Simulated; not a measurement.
# BH₃F (doublet): one geometry, many settings at distance B1–H4 along a hydrogen transfer = 1.787 Å

Aim: run BH₃F (doublet) at one geometry under a spread of methods and options, and see what each costs and gives.

Program: an electronic-structure code, Gaussian basis. Level of theory: the settings change from run to run. These are calculated values, not measurements.

16 further runs of the same task are left out: 9 for a known fault of the program, 1 for a mislabelled method, 5 that didn't finish, 1 set aside as unsound or not needed.

**1. What is computed**

The geometry derives from fragments relaxed apart (PBE0/def2-TZVP) and kept rigid, so it is no stationary point. A hydrogen atom is moved between rigid fragments.

5 atoms, charge 0, spin multiplicity 2.

Atoms are counted from 1 here; the program's logs count them from 0.

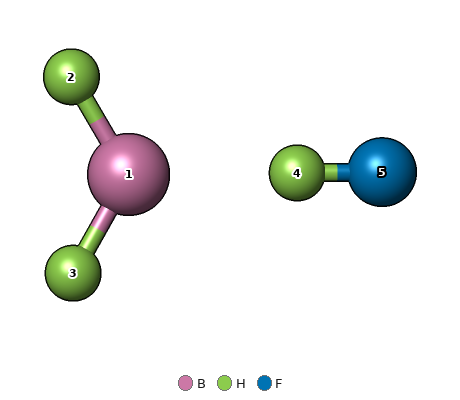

The geometry (boron pink, hydrogen green, fluorine blue); atoms are numbered from 1 in the order of the file.

**2. MRCISD+Q(3,5)/6-31G**

in.yaml

```yaml
crystal:
  periodic: [false, false, false]
  atoms:
    - {symbol: B, position_ang: [-1.573009, 0.000000, 0.000000]}
    - {symbol: H, position_ang: [-2.169742, 1.033571, 0.000000]}
    - {symbol: H, position_ang: [-2.169742, -1.033571, 0.000000]}
    - {symbol: H, position_ang: [0.213991, 0.000000, 0.000000]}
    - {symbol: F, position_ang: [1.113991, 0.000000, 0.000000]}
basis:
  gaussian: {orbitals: 6-31G}
magnetization: {spin_polarized: false, initial_magnetization: 1}
correlation: {method: fic_mrcisd_q, electrons: outside_noble_gas, active_space: {window: {electrons: 3, orbitals: 5}}}
scf: {lower_state_search: off}
```

Command:

```
$ dft run in.yaml --threads 1 --pin off --events-out ev --progress --plain --max-ram 2393MiB
```

The program printed:

```text
Functional definition: HF
  name "HF"
  cite "Fock, Z. Phys. 61, 126 (1930) doi:10.1007/BF01340294"
  parent pbe
  exchange = exact_x
  correlation = 0
these checks for a lower state are left out or cut short: stability, starts, cluster_reference, orbital_swaps, neighbouring_geometries, increment
297 factors; integrals over basis functions are off by at most 2.7e-4 eV
mean field evaluation 1: about -3419.0552 eV, gradient 2.5e1 eV
mean field evaluation 2: about -3419.0527 eV, gradient 2.5e1 eV
mean field evaluation 4: about -3420.8211 eV, gradient 1.9e0 eV
mean field evaluation 8: about -3420.8459 eV, gradient 7.9e-2 eV
mean field -3420.84594986 eV, -125.7137699249 hartree, gradient 1.8e-6 eV, S^2 0.750000; 0 other end points of the search recorded, 0 dependent functions left out
reference -3420.84594986 eV, -125.7137699249 hartree; 9, 8 occupied and 15, 16 virtual orbitals, 297 factors
state -3421.43270024 eV, -125.7353326033 hartree
contracted CI cycle   1: correlation 0.00000000 eV, 0.0000000000 hartree, residual 2.16e1 eV
contracted CI cycle   2: correlation -4.12029004 eV, -0.1514178661 hartree, residual 3.15e0 eV
contracted CI cycle   3: correlation -4.25811444 eV, -0.1564828195 hartree, residual 7.33e-1 eV
contracted CI cycle   4: correlation -4.26606097 eV, -0.1567748490 hartree, residual 2.19e-1 eV
contracted CI cycle   5: correlation -4.26694523 eV, -0.1568073448 hartree, residual 7.25e-2 eV
contracted CI cycle   6: correlation -4.26704010 eV, -0.1568108314 hartree, residual 3.03e-2 eV
contracted CI cycle   7: correlation -4.26705688 eV, -0.1568114479 hartree, residual 1.06e-2 eV
contracted CI cycle   8: correlation -4.26705902 eV, -0.1568115265 hartree, residual 4.84e-3 eV
contracted CI cycle   9: correlation -4.26705949 eV, -0.1568115439 hartree, residual 2.01e-3 eV
contracted CI cycle  10: correlation -4.26705956 eV, -0.1568115465 hartree, residual 8.56e-4 eV
state -3421.43270024 eV, -125.7353326033 hartree; corrected -3425.91528572 eV, -125.9000645813 hartree
Total energy: -3425.91528572 eV, -125.9000645813 hartree
Checks for a lower state left out: stability, starts, cluster_reference, orbital_swaps, neighbouring_geometries, increment
```

Run time: 0.3 s. Hardware: 1 thread of AMD EPYC 9R45, shared host.

From the report: 50 determinants; active occupations 1.98, 1.00, 0.02, 0.00, 0.00.

**3. CASSCF(5,4)/cc-pVDZ**

Edit in.yaml of step 2 so:

```diff
@@ -9,5 +9,5 @@
 basis:
-  gaussian: {orbitals: 6-31G}
+  gaussian: {orbitals: cc-pVDZ}
 magnetization: {spin_polarized: false, initial_magnetization: 1}
-correlation: {method: fic_mrcisd_q, electrons: outside_noble_gas, active_space: {window: {electrons: 3, orbitals: 5}}}
-scf: {lower_state_search: off}
+hamiltonian: {pseudopotentials: {relativity: none}}
+correlation: {active_space: {window: {electrons: 5, orbitals: 4}}}
```

Same command.

The program printed:

```text
Functional definition: HF
  name "HF"
  cite "Fock, Z. Phys. 61, 126 (1930) doi:10.1007/BF01340294"
  parent pbe
  exchange = exact_x
  correlation = 0
390 factors; integrals over basis functions are off by at most 1.2e-3 eV
mean field evaluation 1: about -3420.3642 eV, gradient 2.5e1 eV
mean field evaluation 2: about -3420.3860 eV, gradient 2.5e1 eV
mean field evaluation 4: about -3422.1721 eV, gradient 2.0e0 eV
mean field evaluation 8: about -3422.2095 eV, gradient 8.2e-2 eV
mean field -3422.20959444 eV, -125.7638829385 hartree, gradient 2.3e-6 eV, S^2 0.750000; 0 other end points of the search recorded, 0 dependent functions left out
reference -3422.20959444 eV, -125.7638829385 hartree; 9, 8 occupied and 34, 35 virtual orbitals, 390 factors
state -3422.79734005 eV, -125.7854821914 hartree
2 active orbitals were swapped for others, from the solution at -3422.58822965 eV, -125.7777975259 hartree to that at -3422.79734005 eV, -125.7854821914 hartree; typed "places" are swapped only where nearly empty or full, and so, without "given_window_search", are "orbital_numbers", "shells" and a window whose orbitals a file names under [Active]
Total energy: -3422.79734005 eV, -125.7854821914 hartree
```

Wall time 0.57 s (1 thread of AMD EPYC 9R45, shared host).

From the report: 24 determinants; active occupations 2.00, 1.98, 1.00, 0.02.

**4. MP2 on ROHF/cc-pVDZ**

Edit in.yaml of step 3 so:

```diff
@@ -11,3 +11,2 @@
 magnetization: {spin_polarized: false, initial_magnetization: 1}
-hamiltonian: {pseudopotentials: {relativity: none}}
-correlation: {active_space: {window: {electrons: 5, orbitals: 4}}}
+correlation: {method: mp2, electrons: outside_noble_gas}
```

Launched as before.

The program printed:

```text
Functional definition: HF
  name "HF"
  cite "Fock, Z. Phys. 61, 126 (1930) doi:10.1007/BF01340294"
  parent pbe
  exchange = exact_x
  correlation = 0
390 factors; integrals over basis functions are off by at most 1.2e-3 eV
mean field evaluation 1: about -3420.3642 eV, gradient 2.5e1 eV
mean field evaluation 2: about -3420.3860 eV, gradient 2.5e1 eV
mean field evaluation 4: about -3422.1721 eV, gradient 2.0e0 eV
mean field evaluation 8: about -3422.2095 eV, gradient 8.2e-2 eV
mean field -3422.20959444 eV, -125.7638829385 hartree, gradient 2.3e-6 eV, S^2 0.750000; 0 other end points of the search recorded, 0 dependent functions left out
mean field evaluation 16: about -3420.3783 eV, gradient 1.9e1 eV
2 core orbitals not correlated: weight in the atoms' cores, before any rotation towards them, 1.000 or more for the frozen orbitals, at most 0.000 for the correlated occupied ones
reference -3422.20959444 eV, -125.7638829385 hartree; 7, 6 occupied and 34, 35 virtual orbitals, 390 factors
second order -7.42699828 eV of doubles, -0.02959570 eV of singles
Total energy: -3429.66618841 eV, -126.0379077129 hartree
```

Run time: 0.15 s. Hardware: 1 thread of AMD EPYC 9R45, shared host.

**5. CCSD(T) on UHF/STO-3G**

Edit in.yaml of step 4 so:

```diff
@@ -9,4 +9,4 @@
 basis:
-  gaussian: {orbitals: cc-pVDZ}
-magnetization: {spin_polarized: false, initial_magnetization: 1}
-correlation: {method: mp2, electrons: outside_noble_gas}
+  gaussian: {orbitals: STO-3G}
+magnetization: {spin_polarized: true, initial_magnetization: 1}
+correlation: {method: ccsd_t, electrons: valence, diis_vectors: 2}
```

The command is unchanged.

The program printed:

```text
Functional definition: HF
  name "HF"
  cite "Fock, Z. Phys. 61, 126 (1930) doi:10.1007/BF01340294"
  parent pbe
  exchange = exact_x
  correlation = 0
168 factors; integrals over basis functions are off by at most 3.2e-5 eV
mean field evaluation 1: about -3371.1279 eV, gradient 1.5e1 eV
mean field evaluation 2: about -3371.1593 eV, gradient 1.5e1 eV
mean field evaluation 4: about -3373.3678 eV, gradient 1.2e0 eV
mean field evaluation 8: about -3373.3940 eV, gradient 4.3e-2 eV
mean field evaluation 16: about -3373.3538 eV, gradient 4.4e-1 eV
mean field evaluation 32: about -3371.1677 eV, gradient 5.5e-1 eV
mean field -3373.39399331 eV, -123.9699426855 hartree, gradient 1.4e-6 eV, S^2 0.757173; 1 other end points of the search recorded, 0 dependent functions left out
determinant -3373.39399331 eV, -123.9699426855 hartree, with singles and doubles -3375.07257171 eV, -124.0316293040 hartree
determinant -3371.16888346 eV, -123.8881714069 hartree, with singles and doubles -3373.12346498 eV, -123.9600009527 hartree
2 core orbitals not correlated: weight in the atoms' cores, before any rotation towards them, 1.000 or more for the frozen orbitals, at most 0.000 for the correlated occupied ones
reference -3373.39399331 eV, -123.9699426855 hartree; 7, 6 occupied and 4, 5 virtual orbitals, 168 factors
second order -1.11974357 eV of doubles, -0.00000000 eV of singles
cycle   1  -1.67848487 eV  change    9.4e-5 eV  update   2.8e-4
cycle   2  -1.67846227 eV  change    2.3e-5 eV  update   1.8e-4
cycle   3  -1.67843705 eV  change    2.5e-5 eV  update   1.1e-4
cycle   4  -1.67845726 eV  change   -2.0e-5 eV  update   2.2e-5
cycle   5  -1.67847097 eV  change   -1.4e-5 eV  update   1.0e-5
cycle   6  -1.67848362 eV  change   -1.3e-5 eV  update   5.3e-6
cycle   7  -1.67848689 eV  change   -3.3e-6 eV  update   1.7e-6
perturbative correction -0.00846164 eV, -0.0003109595 hartree
Total energy: -3375.08094184 eV, -124.0319369005 hartree
```

It took 0.18 s on 1 thread of AMD EPYC 9R45, shared host.

From the report: ⟨S²⟩ of the determinant 0.757 (pure doublet: 0.75); correlation -1.6869 eV; T1 0.006; largest double amplitude 0.06.

**6. BCCD on UHF/6-31G**

Edit in.yaml of step 5 so:

```diff
@@ -9,4 +9,6 @@
 basis:
-  gaussian: {orbitals: STO-3G}
+  gaussian: {orbitals: 6-31G}
 magnetization: {spin_polarized: true, initial_magnetization: 1}
-correlation: {method: ccsd_t, electrons: valence, diis_vectors: 2}
+correlation: {method: bccd, electrons: outside_noble_gas}
+scf: {lower_state_search: off}
+output: {forces: true}
```

Same command.

The program printed:

```text
Functional definition: HF
  name "HF"
  cite "Fock, Z. Phys. 61, 126 (1930) doi:10.1007/BF01340294"
  parent pbe
  exchange = exact_x
  correlation = 0
these checks for a lower state are left out or cut short: starts, cluster_reference, orbital_swaps, neighbouring_geometries, increment
297 factors; integrals over basis functions are off by at most 2.7e-4 eV
mean field evaluation 1: about -3419.0664 eV, gradient 1.8e1 eV
mean field evaluation 2: about -3419.0647 eV, gradient 1.8e1 eV
mean field evaluation 4: about -3420.8190 eV, gradient 1.9e0 eV
mean field evaluation 8: about -3420.8788 eV, gradient 1.0e-3 eV
mean field -3420.87883491 eV, -125.7149784279 hartree, gradient 9.0e-6 eV, S^2 0.753950; 0 other end points of the search recorded, 0 dependent functions left out
2 core orbitals not correlated: weight in the atoms' cores, before any rotation towards them, 1.000 or more for the frozen orbitals, at most 0.000 for the correlated occupied ones
reference -3420.87883491 eV, -125.7149784279 hartree; 7, 6 occupied and 15, 16 virtual orbitals, 297 factors
second order -4.57583226 eV of doubles, -0.00000000 eV of singles
cycle   1  -4.81914451 eV  change   -2.4e-1 eV  update   5.0e-2
cycle   2  -4.98151948 eV  change   -1.6e-1 eV  update   1.8e-2
cycle   3  -5.02028203 eV  change   -3.9e-2 eV  update   8.7e-3
cycle   4  -5.02089708 eV  change   -6.2e-4 eV  update   2.9e-3
cycle   5  -5.02064476 eV  change    2.5e-4 eV  update   9.4e-4
cycle   6  -5.02053849 eV  change    1.1e-4 eV  update   3.4e-4
cycle   7  -5.02048002 eV  change    5.8e-5 eV  update   1.1e-4
cycle   8  -5.02047891 eV  change    1.1e-6 eV  update   4.0e-5
cycle   9  -5.02048927 eV  change   -1.0e-5 eV  update   1.5e-5
cycle  10  -5.02049078 eV  change   -1.5e-6 eV  update   4.3e-6
cycle  11  -5.02049037 eV  change    4.1e-7 eV  update   1.7e-6
cycle  12  -5.02049057 eV  change   -2.0e-7 eV  update   6.7e-7
the calculation of the forces begins
Total energy: -3425.89932548 eV, -125.8994780533 hartree
Atom 0 at    -1.573009     0.000000     0.000000 Å, force    -1.499938    -0.000000    -0.000000 eV/Å
Atom 1 at    -2.169742     1.033571     0.000000 Å, force     0.274689     0.415544    -0.000000 eV/Å
Atom 2 at    -2.169742    -1.033571     0.000000 Å, force     0.274689    -0.415544    -0.000000 eV/Å
Atom 3 at     0.213991     0.000000     0.000000 Å, force    -3.139617     0.000000     0.000000 eV/Å
Atom 4 at     1.113991     0.000000     0.000000 Å, force     4.090178    -0.000000    -0.000000 eV/Å
Dipole moment:    -0.601552    -0.000000    -0.000000 e Å
Checks for a lower state left out: starts, cluster_reference, orbital_swaps, neighbouring_geometries, increment
```

Run time: 0.42 s. Hardware: 1 thread of AMD EPYC 9R45, shared host.

From the report: ⟨S²⟩ of the determinant 0.754 (pure doublet: 0.75); correlation -5.0205 eV; largest double amplitude 0.05.

(Part 1 of 2 ends here.)
